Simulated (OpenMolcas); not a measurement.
Run report: Cr⁴⁺, multiconfigurational calculation

Cr⁴⁺, among 6 point charges of −2 e at 1.69 Å, tetragonal octahedron (D4h), axial distortion 1.09, whose field is part of the energies. Computed at this level: state-averaged CASSCF, active space 2 electrons in the shell 3d, basis ANO-RCC-VTZP, DKH2 scalar Hamiltonian, spin-orbit coupling by RASSI with atomic mean-field integrals (OpenMolcas).

Input file:
```
&GATEWAY
Coord
1

Cr 0.0 0.0 0.0
Basis=ANO-RCC-VTZP
Group=XYZ
NoMove
AngMom=0.0 0.0 0.0
AMFI
XField
3 Angstrom 0
1.690000 0.000000 0.000000 -2.000000
0.000000 1.690000 0.000000 -2.000000
0.000000 0.000000 1.842100 -2.000000
&SEWARD
&RASSCF
FileOrb=start.orb
Symmetry=1
Spin=3
nActEl=2 0 0
Inactive=3 6
Ras2=5 0
CIRoot=10 10 1
SDav=10
CIMx=300
Iter=120 100
PrWF=0.3
OrbListing=Nothing
MaxOrb=0
>>> COPY $Project.JobIph JOB001
&RASSCF
FileOrb=start.orb
Symmetry=1
Spin=1
nActEl=2 0 0
Inactive=3 6
Ras2=5 0
CIRoot=15 15 1
SDav=15
CIMx=300
Iter=120 100
PrWF=0.3
OrbListing=Nothing
MaxOrb=0
LevShft=1.5
>>> COPY $Project.JobIph JOB002
&RASSI
NrOfJobIphs=2 10 15
1 2 3 4 5 6 7 8 9 10
1 2 3 4 5 6 7 8 9 10 11 12 13 14 15
IphNames
JOB001
JOB002
EJob
SpinOrbit
DIPRint=1.0
SOCoupling=1000.0
Subsets=2
Property=9
'ANGMOM' 1 'ANGMOM' 2 'ANGMOM' 3 'MLTPL  1' 1 'MLTPL  1' 2 'MLTPL  1' 3
'AMFI' 1 'AMFI' 2 'AMFI' 3
SOProperty=3
'ANGMOM' 1 'ANGMOM' 2 'ANGMOM' 3
```

The file start.orb holds starting orbitals from an earlier step. A driver script formed the levels outside the program, from RASSI's spin-orbit matrix and the active-space energies, averaged over the components of each term or state.

Hardware: 1 thread of Arm Neoverse V1, 24 GiB of memory available, shared host.

Launched with:
```bash
OMP_NUM_THREADS=1 MOLCAS_MEM=1689 MOLCAS_PROJECT=a pymolcas a.inp > a.log  # once for each step of the input, in one work folder
```

The program's output (extracts):
```
--- SEWARD ---
Basis set label: CR.ANO-RCC...6S5P3D2F1G.

      Electronic valence basis set:
      ------------------
      Associated Effective Charge  24.000000 au
      Associated Actual Charge     24.000000 au
      Nuclear Model: Point charge

      Shell  nPrim  nBasis  Cartesian Spherical Contaminant
         s      21       6        X
         p      15       5        X
         d      10       3                 X
         f       6       2                 X
         g       4       1                 X
                  Relativistic Douglas-Kroll-Hess integrals:
                    - DKH order of Hamiltonian: 2
                    - DKH order of Properties : 0
                  Atomic mean-field integrals
--- RASSCF ---
Wave function specifications:
      -----------------------------

      Number of closed shell electrons          18
      Number of electrons in active shells       2
      Max number of holes in RAS1 space          0
      Max nr of electrons in RAS3 space          0
      Number of inactive orbitals                9
      Number of active orbitals                  5
      Number of secondary orbitals              45
      Spin quantum number                      1.0
      State symmetry                             1
Orbital specifications:
      -----------------------

      Symmetry species                           1   2
                                                ag  au
      Frozen orbitals                            0   0
      Inactive orbitals                          3   6
      Active orbitals                            5   0
      RAS1 orbitals                              0   0
      RAS2 orbitals                              5   0
      RAS3 orbitals                              0   0
      Secondary orbitals                        22  23
      Deleted orbitals                           0   0
      Number of basis functions                 30  29
      Number of CSFs                            10
      Number of root(s) required                10
      Iter CI   SX   CI       RASSCF       Energy    max ROT     max BLB   max BLB  Level Ln srch  Step   QN
          iter iter root      energy       change     param      element    value   shift minimum  type update
 Nr of preliminary CI iterations:   1
      Total energies have been shifted. Add                -1000.00 au
        1   1   12    0   -60.16652332    0.00E+00  -3.05E-01*   4  10 2 -6.05E-01*  0.06   0.00    SX    NO
        2   1   17    0   -60.58409241   -4.18E-01*  1.07E-01*   6  12 2  1.72E-01*  0.32   0.00    SX    NO
        3   1   13    0   -60.59709435   -1.30E-02* -6.50E-01*   4  10 2 -2.53E-02*  0.25   0.00    SX    NO
 ###############################################################################
 ###############################################################################
 ###                                                                         ###
 ###                                                                         ###
 ###    WARNING: Large orbital rotation.                                     ###
 ###                                                                         ###
 ###                                                                         ###
        ...
       40   1   11    0   -60.60033492   -3.82E-05*  9.41E-03    6  11 1 -1.02E-03*  0.33   0.62    QN   YES
       41   1   10    0   -60.60035810   -2.32E-05*  1.32E-04    3  12 2 -9.55E-05   0.33   1.01    QN   YES
       42   1   10    0   -60.60035812   -1.97E-08* -4.49E-05    4  10 2 -4.73E-05   0.33   0.90    QN   YES
       43   1    9    0   -60.60035812   -1.86E-09   8.62E-06    6  12 2  9.93E-06   0.33   0.84    QN   YES
      Convergence after 43 iterations
       44   1    9    0   -60.60035812   -8.28E-11   8.62E-06    5   9 1 -8.29E-07   0.33   0.84    QN   YES
      Natural orbitals and occupation numbers for root  1
      sym 1:   0.083141   0.916859   0.000000   0.916859   0.083141
      Natural orbitals and occupation numbers for root  2
      sym 1:   0.821931   0.178069   0.000000   0.821931   0.178069
      Natural orbitals and occupation numbers for root  3
      sym 1:   0.821931   0.821931   0.178069   0.178069  -0.000000
::    RASSCF root number  1 Total energy:  -1060.64852913
::    RASSCF root number  2 Total energy:  -1060.64257464
::    RASSCF root number  3 Total energy:  -1060.64257464
::    RASSCF root number  4 Total energy:  -1060.62380683
::    RASSCF root number  5 Total energy:  -1060.61956762
::    RASSCF root number  6 Total energy:  -1060.61956762
::    RASSCF root number  7 Total energy:  -1060.59282577
::    RASSCF root number  8 Total energy:  -1060.54525843
::    RASSCF root number  9 Total energy:  -1060.54525843
::    RASSCF root number 10 Total energy:  -1060.52361807
--- RASSCF ---
Wave function specifications:
      -----------------------------

      Number of closed shell electrons          18
      Number of electrons in active shells       2
      Max number of holes in RAS1 space          0
      Max nr of electrons in RAS3 space          0
      Number of inactive orbitals                9
      Number of active orbitals                  5
      Number of secondary orbitals              45
      Spin quantum number                      0.0
      State symmetry                             1
Orbital specifications:
      -----------------------

      Symmetry species                           1   2
                                                ag  au
      Frozen orbitals                            0   0
      Inactive orbitals                          3   6
      Active orbitals                            5   0
      RAS1 orbitals                              0   0
      RAS2 orbitals                              5   0
      RAS3 orbitals                              0   0
      Secondary orbitals                        22  23
      Deleted orbitals                           0   0
      Number of basis functions                 30  29
      Number of CSFs                            15
      Number of root(s) required                15
      Iter CI   SX   CI       RASSCF       Energy    max ROT     max BLB   max BLB  Level Ln srch  Step   QN
          iter iter root      energy       change     param      element    value   shift minimum  type update
 Nr of preliminary CI iterations:   1
      Total energies have been shifted. Add                -1000.00 au
        1   1    9    0   -60.51625059    0.00E+00   8.03E-03    5  13 1 -7.67E-03*  1.26   0.00    SX    NO
        2   1    9    0   -60.51672586   -4.75E-04*  3.40E-03    4  12 2 -4.56E-03*  1.26   0.00    SX    NO
        3   1    8    0   -60.51680672   -8.09E-05*  1.69E-03    4  12 2 -1.90E-03*  1.25   0.00    SX    NO
        4   1    8    0   -60.51682450   -1.78E-05* -8.38E-04    6  11 2 -8.37E-04*  1.25   0.00    SX    NO
        5   1    8    0   -60.51682872   -4.23E-06* -8.31E-04    6  11 2 -3.77E-04*  1.25   2.00    LS   YES
        6   1    7    0   -60.51683012   -1.40E-06*  2.27E-04    6  10 1  1.00E-04*  1.25   1.00    QN   YES
        7   1    6    0   -60.51683024   -1.20E-07*  3.40E-04    6  10 1  7.82E-05   1.25   2.50    LS   YES
        8   1    7    0   -60.51683035   -1.05E-07*  4.04E-04    6  10 1  4.49E-05   1.25   1.69    QN   YES
        9   1    7    0   -60.51683042   -7.34E-08*  2.79E-04    3  11 1  5.29E-05   1.25   1.62    QN   YES
       10   1    7    0   -60.51683045   -3.26E-08* -5.94E-05    3  10 1 -2.17E-05   1.25   1.30    QN   YES
       11   1    6    0   -60.51683046   -5.02E-09   1.36E-05    6   9 1  6.74E-06   1.25   1.23    QN   YES
      Convergence after 11 iterations
       12   1    6    0   -60.51683046   -5.21E-10   1.36E-05    6   9 1  2.92E-06   1.25   1.23    QN   YES
      Natural orbitals and occupation numbers for root  1
      sym 1:   0.794800   0.205200  -0.000000   0.794800   0.205200
      Natural orbitals and occupation numbers for root  2
      sym 1:   0.919693  -0.000000   0.080307   0.919693   0.080307
      Natural orbitals and occupation numbers for root  3
      sym 1:   0.720390   0.279610   0.279610   0.720390   0.000000
::    RASSCF root number  1 Total energy:  -1060.57143790
::    RASSCF root number  2 Total energy:  -1060.56804820
::    RASSCF root number  3 Total energy:  -1060.56327424
::    RASSCF root number  4 Total energy:  -1060.56327424
::    RASSCF root number  5 Total energy:  -1060.55638558
::    RASSCF root number  6 Total energy:  -1060.52554627
::    RASSCF root number  7 Total energy:  -1060.52554627
::    RASSCF root number  8 Total energy:  -1060.52376665
::    RASSCF root number  9 Total energy:  -1060.51949201
::    RASSCF root number 10 Total energy:  -1060.50976550
::    RASSCF root number 11 Total energy:  -1060.50976550
::    RASSCF root number 12 Total energy:  -1060.49600561
::    RASSCF root number 13 Total energy:  -1060.49103563
::    RASSCF root number 14 Total energy:  -1060.48578058
::    RASSCF root number 15 Total energy:  -1060.34333270
--- RASSI ---
SPIN-FREE ENERGIES:
  (Shifted by EMIN (a.u.) =      -1060.6485291337)

 SF State       Relative EMIN(au)   Rel lowest level(eV)    D:o, cm**(-1)      L_eff

     1             0.0000000000        0.0000000000              0.0000         3.0
     2             0.0059544966        0.1620301077           1306.8610         3.0
     3             0.0059544966        0.1620301077           1306.8610         3.0
     4             0.0247223030        0.6727281360           5425.9183         3.0
     5             0.0289615147        0.7880829624           6356.3178         3.0
     6             0.0289615151        0.7880829749           6356.3179         3.0
     7             0.0557033678        1.5157658559          12225.4761         3.0
    11             0.0770912325        2.0977593025          16919.5698         2.4
    12             0.0804809301        2.1899976732          17663.5225         2.7
    13             0.0852548899        2.3199037389          18711.2855         2.3
    14             0.0852548899        2.3199037389          18711.2855         2.3
    15             0.0921435567        2.5073539122          20223.1731         2.5
     8             0.1032707000        2.8101389061          22665.2988         1.1
     9             0.1032707017        2.8101389530          22665.2992         1.1
    16             0.1229828654        3.3465342526          26991.6191         4.0
    17             0.1229828654        3.3465342526          26991.6191         4.0
    18             0.1247624880        3.3949602503          27382.2011         3.8
    10             0.1249110601        3.3990031037          27414.8089         1.1
    19             0.1290371207        3.5112789317          28320.3745         3.8
    20             0.1387636348        3.7759508644          30455.0976         3.9
    21             0.1387636348        3.7759508644          30455.0976         3.9
    22             0.1525235240        4.1503765223          33475.0442         3.5
    23             0.1574935007        4.2856164789          34565.8280         4.0
    24             0.1627485550        4.4286137921          35719.1791         3.7
    25             0.3051964354        8.3048180842          66982.8751         0.5
     Dipole printing threshold changed to   1.00000000E+00
Eigenvalues of complex Hamiltonian:
   -----------------------------------
  (Shifted by EMIN (a.u.) =      -1060.6485291337)

 SO State       Relative EMIN(au)   Rel lowest level(eV)    D:o, cm**(-1)     J-value

     1            -0.0006309298        0.0000000000              0.0000         2.8
     2            -0.0003385993        0.0079547194             64.1591         2.8
     3            -0.0003385993        0.0079547200             64.1591         2.8
     4             0.0049382652        0.1515455167           1222.2970         2.1
     5             0.0051790341        0.1580971738           1275.1397         2.3
     6             0.0060825730        0.1826837197           1473.4436         2.7
     7             0.0060825730        0.1826837192           1473.4436         2.7
     8             0.0065184487        0.1945445003           1569.1072         2.5
     9             0.0070075728        0.2078542449           1676.4575         2.9
    10             0.0247197018        0.6898258280           5563.8205         2.6
    11             0.0247197018        0.6898258279           5563.8205         2.6
    12             0.0248843304        0.6943056011           5599.9523         2.8
    13             0.0280405013        0.7801893864           6292.6518         2.3
    14             0.0283170365        0.7877142937           6353.3442         2.5
    15             0.0289310283        0.8044218613           6488.0999         2.5
    16             0.0289310288        0.8044218737           6488.1000         2.5
    17             0.0298066986        0.8282500624           6680.2873         2.2
    18             0.0298794132        0.8302287297           6696.2463         2.3
    19             0.0558158534        1.5359952200          12388.6369         2.6
    20             0.0558158534        1.5359952199          12388.6369         2.6
    21             0.0558208141        1.5361302075          12389.7257         2.8
    22             0.0771049070        2.1152998825          17061.0441         1.6
    23             0.0803710552        2.2041763007          17777.8808         2.0
    24             0.0851763087        2.3349339113          18832.5121         1.9
    25             0.0851763087        2.3349339111          18832.5121         1.9
    26             0.0919597627        2.5195210986          20321.3081         2.2
    27             0.1025704525        2.8082526748          22650.0853         1.0
    28             0.1026082369        2.8092808410          22658.3781         0.9
    29             0.1033590412        2.8297112682          22823.1606         1.3
    30             0.1033590429        2.8297113149          22823.1609         1.3
    31             0.1040492634        2.8484931691          22974.6468         1.0
    32             0.1041000518        2.8498751927          22985.7936         1.0
    33             0.1230076579        3.3643773664          27135.5335         3.7
    34             0.1230076579        3.3643773664          27135.5335         3.7
    35             0.1248245412        3.4138172801          27534.2933         3.3
    36             0.1249306985        3.4167059676          27557.5921         1.8
    37             0.1249667655        3.4176873994          27565.5079         1.4
    38             0.1249667655        3.4176873994          27565.5079         1.4
    39             0.1291519638        3.5315724478          28484.0527         3.7
    40             0.1388045019        3.7942313884          30602.5400         3.0
    41             0.1388045019        3.7942313883          30602.5400         3.0
Weights of the five most important spin-orbit-free states for each spin-orbit state.

 SO State  Total energy (au)           Spin-free states, spin, and weights
 -------------------------------------------------------------------------------------------------------
    1        -0.000631       1 1.0  0.9297    3 1.0  0.0326    2 1.0  0.0326    5 1.0  0.0024    6 1.0  0.0024
    2        -0.000339       1 1.0  0.9568    3 1.0  0.0409    5 1.0  0.0018   13 0.0  0.0002    4 1.0  0.0002
    3        -0.000339       1 1.0  0.9568    2 1.0  0.0409    6 1.0  0.0018   14 0.0  0.0002    4 1.0  0.0002
    4         0.004938       2 1.0  0.4924    3 1.0  0.4924    4 1.0  0.0107    5 1.0  0.0019    6 1.0  0.0019
    5         0.005179       2 1.0  0.4978    3 1.0  0.4978    5 1.0  0.0021    6 1.0  0.0021   11 0.0  0.0002
    6         0.006083       3 1.0  0.9506    1 1.0  0.0411    4 1.0  0.0060    2 1.0  0.0020    5 1.0  0.0001
    7         0.006083       2 1.0  0.9506    1 1.0  0.0411    4 1.0  0.0060    3 1.0  0.0020    6 1.0  0.0001
    8         0.006518       3 1.0  0.4980    2 1.0  0.4980    5 1.0  0.0020    6 1.0  0.0020   23 0.0  0.0000
    9         0.007008       3 1.0  0.4655    2 1.0  0.4655    1 1.0  0.0669    5 1.0  0.0009    6 1.0  0.0009
   10         0.024720       4 1.0  0.9873    3 1.0  0.0062    5 1.0  0.0034    7 1.0  0.0026   13 0.0  0.0005
   11         0.024720       4 1.0  0.9873    2 1.0  0.0062    6 1.0  0.0034    7 1.0  0.0026   14 0.0  0.0005
   12         0.024884       4 1.0  0.9794    6 1.0  0.0056    5 1.0  0.0056    2 1.0  0.0047    3 1.0  0.0047
```

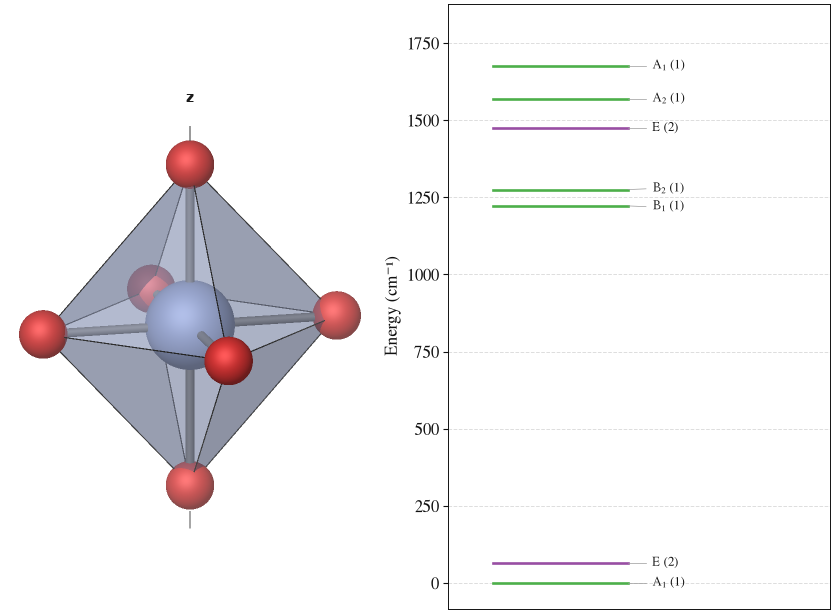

*Cr⁴⁺ (3d²) among 6 point charges of −2 e at 1.69 Å, arranged as: tetragonal octahedron (D4h), axial distortion 1.09, with its levels. Labels give the representation in O, Td, D4 or D3 as the site allows (double group for half-integer spin) where it could be assigned and, in brackets, the degeneracy; spin-free states, where drawn, share the zero of the spin-orbit levels.*

The ground level is A₁, non-degenerate, 100 % from states of spin multiplicity 3. The next level lies at 64 cm⁻¹ (E).

Summary:

| quantity | value |
| --- | --- |
| outcome | converged |
| energy of the lowest spin-free term | −1060.64853 hartree |
| energy of the lowest spin-orbit level | −1060.64916 hartree |
| largest spread among components of a term | 0.0 cm⁻¹ |
| wall time | 22 s |

Remarks:

Without dynamic correlation the splittings between terms come out too large, often by 20 to 50 %. To bear in mind: point charges lack covalency, field too small at true ligand charges.
